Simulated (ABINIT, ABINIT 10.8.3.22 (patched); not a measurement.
**KZnF3 (Pm-3m): changed settings of a GW run in ABINIT**

Aim: change inputs of a GW run on KZnF3 (Pm-3m) and see what moves.

Main program and level: ABINIT 10.8.3.22 (patched build); PBE and many-body steps on it, plane waves.

### Step 1. The structure

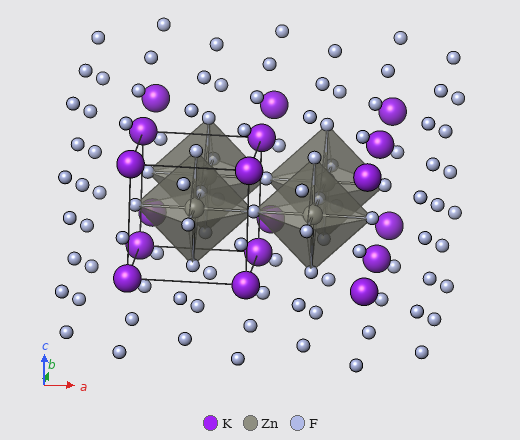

The starting structure, seen slightly off an axis (potassium purple, zinc grey, fluorine light blue). 2×2×1 cells are drawn. Some periodic images of atoms are drawn too.

Coordinates:

```cif
data_structure
_symmetry_space_group_name_H-M 'Pm-3m'
_symmetry_Int_Tables_number 221
_cell_length_a 4.0500
_cell_length_b 4.0500
_cell_length_c 4.0500
_cell_angle_alpha 90.000
_cell_angle_beta 90.000
_cell_angle_gamma 90.000
_cell_volume 66.43
loop_
_atom_site_label
_atom_site_type_symbol
_atom_site_symmetry_multiplicity
_atom_site_Wyckoff_symbol
_atom_site_fract_x
_atom_site_fract_y
_atom_site_fract_z
_atom_site_occupancy
K1 K 1 a 0.00000 0.00000 0.00000 1
Zn1 Zn 1 b 0.50000 0.50000 0.50000 1
F1 F 3 c 0.50000 0.50000 0.00000 1
```

The cell and positions come from the Crystallography Open Database and are kept as given unless a step says otherwise.

### Step 2. Screening, 2×2×2 mesh, 75 bands, screening to 122.5 eV

This step: ABINIT 10.8.3.22 (patched build); RPA screening on PBE, plane waves, norm-conserving pseudopotentials.

The RPA dielectric matrix is built and inverted for each q.

run.abi

```
acell 3*1.0 Angstrom
rprim 
  4.050000000000 0.000000000000 0.000000000000
  0.000000000000 4.050000000000 0.000000000000
  0.000000000000 0.000000000000 4.050000000000
ntypat 3
znucl 19 30 9
natom 5
typat 1 2 3 3 3
xred 
  0.000000000000 0.000000000000 0.000000000000
  0.500000000000 0.500000000000 0.500000000000
  0.500000000000 0.500000000000 0.000000000000
  0.000000000000 0.500000000000 0.500000000000
  0.500000000000 0.000000000000 0.500000000000
pp_dirpath "pseudos"
pseudos "K.upf, Zn.upf, F.upf"
ecut 38
ngkpt 2 2 2
nshiftk 1
shiftk 0 0 0
kptopt 1
chksymbreak 0
istwfk *1
occopt 1
irdwfk 1
optdriver 3
nband 75
ecuteps 4.5
inclvkb 2
awtr 1
symchi 1
indata_prefix "in"
outdata_prefix "out"
tmpdata_prefix "tmp"
```

On the command line:

```console
> abinit run.abi > log
```

What it wrote:

```text
.Version 10.8.3.22 of ABINIT. v10.8.2 released Aug 2026.

 Symmetries : space group Pm -3 m (#221); Bravais cP (primitive cubic)
[... echo of the input left out ...]
== DATASET  1 ==================================================================
-   mpi_nproc: 1, omp_nthreads: -1 (-1 if OMP is not activated)

--- !DatasetInfo
iteration_state: {dtset: 1, }
dimensions: {natom: 5, nkpt: 4, mband: 75, nsppol: 1, nspinor: 1, nspden: 1, mpw: 5056, }
cutoff_energies: {ecut:  38.0, pawecutdg:  -1.0, }
electrons: {nelect:   5.00000000E+01, charge:   0.00000000E+00, occopt:   1.00000000E+00, tsmear:   1.00000000E-02, }

 SCREENING: Calculation of the susceptibility and dielectric matrices

 Based on a program developped by R.W. Godby, V. Olevano, G. Onida, and L. Reining.
 Incorporated in ABINIT by V. Olevano, G.-M. Rignanese, and M. Torrent.
.Using double precision arithmetic ; gwpc =  8

[... cell and pseudopotentials left out ...]
--------------------------------------------------------------------------------

 ==== K-mesh for the wavefunctions ====
 Number of points in the irreducible wedge :     4
[... list of points left out ...]
 Together with 48 symmetry operations and time-reversal symmetry
 yields     8 points in the full Brillouin Zone.

 ==== Q-mesh for the screening function ====
 Number of points in the irreducible wedge :     4
[... list of points left out ...]
 Together with 48 symmetry operations and time-reversal symmetry
 yields     8 points in the full Brillouin Zone.

 setmesh: FFT mesh size selected  =    30x   30x   30
          total number of points  =        27000

 vcoul_init : cutoff-mode = AUXILIARY_FUNCTION
 q-points for optical limit:   1
     1)      0.000010    0.000020    0.000030

- screening: taking advantage of time-reversal symmetry
- Maximum band index for partially occupied states nbvw = 25
- Remaining bands to be divided among processors   nbcw = 50
- Number of bands treated by each node ~50

 Number of electrons calculated from density =   50.0000; Expected =   50.0000
 average of density, n =  0.111534
 r_s =    1.2887
 omega_plasma =   32.2151 [eV]

 calculating chi0 at frequencies [eV] :
  1    0.000000E+00    0.000000E+00
  2    0.000000E+00    3.221512E+01

--------------------------------------------------------------------------------
  q-point number  1        q = ( 0.000000, 0.000000, 0.000000) [r.l.u.]
--------------------------------------------------------------------------------
[... chi0 elements left out ...]
 For q-point:  0.000010 0.000020 0.000030
  dielectric constant =   2.3086
  dielectric constant without local fields =   2.4416

  Average fulfillment of the sum rule on Im[epsilon] for q-point    1 :     28.66  [%]
[... wings left out ...]
  q-point number  2        q = ( 0.500000, 0.000000, 0.000000) [r.l.u.]
--------------------------------------------------------------------------------
[... chi0 elements left out ...]
  Average fulfillment of the sum rule on Im[epsilon] for q-point    2 :     34.97  [%]

 [... 2 further q-points ...]
```

The job ended after 28 s (1 MPI rank of Arm Neoverse V1, shared host; peak memory 0.25 GiB).

This step gave:

```
ε∞ with local fields, on this mesh, along the program's q direction : 2.309
the same without local fields                                       : 2.442
plasma frequency                                                    : 32.22 eV
plane waves in the screening matrix                                 : 203
```

Local fields lower ε∞ by 5 %. On a Γ-centred mesh this coarse the value itself is usually too large, while a short band sum pulls it down.

### Step 3. Base

The self-energy is evaluated for the states that the input lists, and the levels follow from it, in one-shot runs by the linearised quasiparticle equation.

This step: G0W0 on PBE, plane waves, norm-conserving pseudopotentials.

run.abi: that of step 2 with these lines changed.

```diff
@@ -26,8 +26,17 @@
 irdwfk 1
-optdriver 3
+optdriver 4
 nband 75
+gwcalctyp 0
+ecutsigx 38
+symsigma 1
+nkptgw 2
+kptgw 
+  0.5000000000 0.5000000000 0.5000000000
+  0.0000000000 0.0000000000 0.0000000000
+bdgw 
+  24 28
+  23 28
 ecuteps 4.5
-inclvkb 2
-awtr 1
-symchi 1
+irdscr 1
+ppmodel 1
 indata_prefix "in"
```

On the command line:

```console
> abinit run.abi > log
```

What it wrote:

```text
.Version 10.8.3.22 of ABINIT. v10.8.2 released Aug 2026.

 Symmetries : space group Pm -3 m (#221); Bravais cP (primitive cubic)
[... echo of the input left out ...]
== DATASET  1 ==================================================================
-   mpi_nproc: 1, omp_nthreads: -1 (-1 if OMP is not activated)

--- !DatasetInfo
iteration_state: {dtset: 1, }
dimensions: {natom: 5, nkpt: 4, mband: 75, nsppol: 1, nspinor: 1, nspden: 1, mpw: 5056, }
cutoff_energies: {ecut:  38.0, pawecutdg:  -1.0, }
electrons: {nelect:   5.00000000E+01, charge:   0.00000000E+00, occopt:   1.00000000E+00, tsmear:   1.00000000E-02, }

 SIGMA: Calculation of the GW corrections

 Based on a program developped by R.W. Godby, V. Olevano, G. Onida, and L. Reining.
 Incorporated in ABINIT by V. Olevano, G.-M. Rignanese, and M. Torrent.
.Using double precision arithmetic ; gwpc =  8

[... cell and pseudopotentials left out ...]
--------------------------------------------------------------------------------

 ==== K-mesh for the wavefunctions ====
 Number of points in the irreducible wedge :     4
[... list of points left out ...]
 Together with 48 symmetry operations and time-reversal symmetry
 yields     8 points in the full Brillouin Zone.

 ==== Q-mesh for screening function ====
 Number of points in the irreducible wedge :     4
[... list of points left out ...]
 Together with 48 symmetry operations and time-reversal symmetry
 yields     8 points in the full Brillouin Zone.

 vcoul_init : cutoff-mode = AUXILIARY_FUNCTION
 q-points for optical limit:   1
     1)      0.000010    0.000020    0.000030
 setmesh: FFT mesh size selected  =    45x   45x   45
          total number of points  =        91125

 Number of electrons calculated from density =   50.0000; Expected =   50.0000
 average of density, n =  0.111534
 r_s =    1.2887
 omega_plasma =   32.2151 [eV]

 === KS Band Gaps ===
  >>>> For spin  1
   Minimum direct gap =   5.7127 [eV], located at k-point      :   0.0000  0.0000  0.0000
   Fundamental gap    =   3.9914 [eV], Top of valence bands at :   0.5000  0.5000  0.5000
                                       Bottom of conduction at :   0.0000  0.0000  0.0000
 SIGMA fundamental parameters:
 PLASMON POLE MODEL  1
 number of plane-waves for SigmaX                 4945
 number of plane-waves for SigmaC and W            203
 number of plane-waves for wavefunctions          4945
 number of bands                                    75
 number of independent spin polarizations            1
 number of spinorial components                      1
 number of k-points in IBZ                           4
 number of q-points in IBZ                           4
 number of symmetry operations                      48
 number of k-points in BZ                            8
 number of q-points in BZ                            8
 number of frequencies for dSigma/dE                 9
 frequency step for dSigma/dE [eV]                0.25
 number of omega for Sigma on real axis              0
 max omega for Sigma on real axis  [eV]           0.00
 zcut for avoiding poles [eV]                     0.10

 EPSILON^-1 parameters (SCR file):
 dimension of the eps^-1 matrix on file            203
 dimension of the eps^-1 matrix used               203
 number of plane-waves for wavefunctions          4945
 number of bands                                    75
 number of q-points in IBZ                           4
 number of frequencies                               2
 number of real frequencies                          1
 number of imag frequencies                          1

 matrix elements of self-energy operator (all in [eV])

 Perturbative Calculation

--- !SelfEnergy_ee
iteration_state: {dtset: 1, }
kpoint     : [   0.500,    0.500,    0.500, ]
spin       : 1
KS_gap     :    8.610
QP_gap     :   12.375
Delta_QP_KS:    3.766
data: !SigmaeeData |
     Band     E0 <VxcDFT>   SigX SigC(E0)      Z dSigC/dE  Sig(E)    E-E0       E
       24   2.046 -29.390 -36.513   5.290   0.824  -0.213 -30.901  -1.511   0.535
       25   2.046 -29.390 -36.513   5.290   0.824  -0.213 -30.901  -1.511   0.535
       26  10.655 -11.244  -5.750  -2.950   0.886  -0.129  -8.989   2.255  12.910
       27  10.655 -11.244  -5.750  -2.950   0.886  -0.129  -8.989   2.255  12.910
       28  10.655 -11.244  -5.750  -2.950   0.886  -0.129  -8.989   2.255  12.910

--- !SelfEnergy_ee
iteration_state: {dtset: 1, }
kpoint     : [   0.000,    0.000,    0.000, ]
spin       : 1
KS_gap     :    5.713
QP_gap     :    9.027
Delta_QP_KS:    3.314
data: !SigmaeeData |
     Band     E0 <VxcDFT>   SigX SigC(E0)      Z dSigC/dE  Sig(E)    E-E0       E
       23   0.324 -22.630 -29.881   5.384   0.810  -0.234 -24.143  -1.513  -1.188
       24   0.324 -22.630 -29.881   5.384   0.810  -0.234 -24.143  -1.513  -1.188
       25   0.324 -22.630 -29.881   5.384   0.810  -0.234 -24.143  -1.513  -1.188
       26   6.037 -13.076  -8.140  -2.883   0.878  -0.139 -11.275   1.802   7.839
       27  10.915  -9.920  -4.552  -2.816   0.895  -0.117  -7.636   2.285  13.199
       28  10.915  -9.920  -4.552  -2.816   0.895  -0.117  -7.636   2.285  13.199

== END DATASET(S) ==============================================================
================================================================================

 -outvars: echo values of variables after computation  --------
           etotal      0.0000000000E+00
            nband          75
             nkpt           4
          spgroup         221
 [... the other variables as echoed above ...]

 Calculation completed.
```

Wall time 12 s (1 MPI rank); peak memory 0.29 GiB.

Numbers from this step:

* G0W0 gap on the points computed: 7.304 eV
* starting gap on the mesh: 3.991 eV
* k of the valence top: 0.5, 0.5, 0.5
* k of the conduction bottom: 0, 0, 0
* Z at the valence top: 0.824
* Z at the conduction bottom: 0.878
* least direct G0W0 gap on the computed points: 9.027 eV

The gap on the mesh goes from 3.99 eV to 7.30 eV, a correction of +3.31 eV.

### Step 4. Coulomb singularity

run.abi: that of step 3 with these lines changed.

```diff
@@ -41,2 +41,3 @@
 ppmodel 1
+gw_icutcoul 0
 indata_prefix "in"
```

On the command line:

```console
> abinit run.abi > log
```

What it wrote:

```text
.Version 10.8.3.22 of ABINIT. v10.8.2 released Aug 2026.

 Symmetries : space group Pm -3 m (#221); Bravais cP (primitive cubic)
[... echo of the input left out ...]
== DATASET  1 ==================================================================
-   mpi_nproc: 1, omp_nthreads: -1 (-1 if OMP is not activated)

--- !DatasetInfo
iteration_state: {dtset: 1, }
dimensions: {natom: 5, nkpt: 4, mband: 75, nsppol: 1, nspinor: 1, nspden: 1, mpw: 5056, }
cutoff_energies: {ecut:  38.0, pawecutdg:  -1.0, }
electrons: {nelect:   5.00000000E+01, charge:   0.00000000E+00, occopt:   1.00000000E+00, tsmear:   1.00000000E-02, }

 SIGMA: Calculation of the GW corrections

 Based on a program developped by R.W. Godby, V. Olevano, G. Onida, and L. Reining.
 Incorporated in ABINIT by V. Olevano, G.-M. Rignanese, and M. Torrent.
.Using double precision arithmetic ; gwpc =  8

[... cell and pseudopotentials left out ...]
--------------------------------------------------------------------------------

 ==== K-mesh for the wavefunctions ====
 Number of points in the irreducible wedge :     4
[... list of points left out ...]
 Together with 48 symmetry operations and time-reversal symmetry
 yields     8 points in the full Brillouin Zone.

 ==== Q-mesh for screening function ====
 Number of points in the irreducible wedge :     4
[... list of points left out ...]
 Together with 48 symmetry operations and time-reversal symmetry
 yields     8 points in the full Brillouin Zone.

 === Spherical cutoff ===

  Cutoff radius .........     9.4956 [Bohr]
  Volume of the sphere ..    3586.34 [Bohr^3]
 q-points for optical limit:   1
     1)      0.000010    0.000020    0.000030
 setmesh: FFT mesh size selected  =    45x   45x   45
          total number of points  =        91125

[...]
number of omega for Sigma on real axis              0
 max omega for Sigma on real axis  [eV]           0.00
 zcut for avoiding poles [eV]                     0.10

 EPSILON^-1 parameters (SCR file):
 dimension of the eps^-1 matrix on file            203
 dimension of the eps^-1 matrix used               203
 number of plane-waves for wavefunctions          4945
 number of bands                                    75
 number of q-points in IBZ                           4
 number of frequencies                               2
 number of real frequencies                          1
 number of imag frequencies                          1

 matrix elements of self-energy operator (all in [eV])

 Perturbative Calculation

--- !SelfEnergy_ee
iteration_state: {dtset: 1, }
kpoint     : [   0.500,    0.500,    0.500, ]
spin       : 1
KS_gap     :    8.610
QP_gap     :   12.704
Delta_QP_KS:    4.095
data: !SigmaeeData |
     Band     E0 <VxcDFT>   SigX SigC(E0)      Z dSigC/dE  Sig(E)    E-E0       E
       24   2.046 -29.390 -36.999   5.155   0.828  -0.207 -31.423  -2.033   0.013
       25   2.046 -29.390 -36.999   5.155   0.828  -0.207 -31.423  -2.033   0.013
       26  10.655 -11.244  -5.826  -3.086   0.884  -0.131  -9.183   2.062  12.717
[...]
--- !SelfEnergy_ee
iteration_state: {dtset: 1, }
kpoint     : [   0.000,    0.000,    0.000, ]
spin       : 1
KS_gap     :    5.713
QP_gap     :    9.254
Delta_QP_KS:    3.542
data: !SigmaeeData |
     Band     E0 <VxcDFT>   SigX SigC(E0)      Z dSigC/dE  Sig(E)    E-E0       E
[...]
27  10.915  -9.920  -4.609  -3.000   0.891  -0.123  -7.861   2.059  12.973
       28  10.915  -9.920  -4.609  -3.000   0.891  -0.123  -7.861   2.059  12.973

== END DATASET(S) ==============================================================
================================================================================

 -outvars: echo values of variables after computation  --------
           etotal      0.0000000000E+00
            nband          75
             nkpt           4
          spgroup         221
 [... the other variables as echoed above ...]

 Calculation completed.
```

Run time: 11 s. Hardware: 1 MPI rank; peak memory 0.29 GiB.

Numbers from this step:

```yaml
g0w0_gap_on_the_points_computed: 7.579 eV
starting_gap_on_the_mesh: 3.991 eV
k_of_the_valence_top: 0.5, 0.5, 0.5
k_of_the_conduction_bottom: 0, 0, 0
z_at_the_valence_top: 0.828
z_at_the_conduction_bottom: 0.876
least_direct_g0w0_gap_on_the_computed_points: 9.254 eV
```

Against G0W0 in ABINIT (2×2×2 mesh, 75 bands, screening to 122.5 eV, Godby-Needs plasmon pole), the gap moves by +0.275 eV.

### Step 5. Side by side

Times are wall times on 1 MPI rank of Arm Neoverse V1, shared host, good to a factor of about two. A run's time includes the screening step that it read.

```
                run   mesh  bands  screening cutoff (eV)  DFT gap (eV)  gap on the mesh (eV)  direct (eV)  ε∞ used  time
               base  2×2×2     75                  122.5         3.991                 7.304        9.027     2.31  39 s
Coulomb singularity  2×2×2     75                  122.5         3.991                 7.579        9.254     2.31  39 s
```

### Step 6. What came out

| Property | Result |
| --- | --- |
| base | 7.304 eV |
| Coulomb singularity | 7.579 eV |
| known limits | not at the basis limit; d shell near the gap, gap tends to lie low; coarse k mesh |

What this shows: Coulomb singularity: +0.275 eV against base (keys changed: gw_icutcoul). Bands and cutoff are finite, so the gap is not at the basis limit. The miss can reach some tenths of an eV and take either sign; the mesh is an error of its own. In the G0W0 runs levels were corrected at 2 k points alone, so a gap called «on the mesh» is the least over those, and an edge elsewhere would be missed. The 2×2×2 mesh is coarse for this cell, which bears on the long-range parts of exchange and screening. This is the ideal cubic cell; many perovskites, halides above all, are cubic only on average, and local tilts or off-centring can widen the gap. A d shell, filled or nearly so, lies near the gap. One-shot GW converges very slowly in bands there, not always from below, and on a semilocal start the gap tends to come out low; starts rich in exact exchange can overshoot instead.

[Paths, hosts, dates, memory and timing lines, banners, echoed tables and standing remarks are left out of the program output.]

[Logs are printed without paths, hosts, clocks, repeated set-up lines and the standing remarks that a program may print on its own settings, such as how far it seeks lower states.]

[Runs of the session that timed out or met a known fault of the program may be left out.]

[Hosts, paths, dates, database ids (printed as entryN), source tags and the programs' standing remarks are cut or masked in the printed files.]

[G0W0 gaps are taken among the corrected bands and points alone; a level outside them can change the order at an edge.]

[Where the unnamed code stands beside ABINIT at settings called matched, ABINIT's density can come from a denser mesh and the files from another edition; pairs whose starting gaps differed by over 0.03 eV were left out, so agreement reads better than it is.]
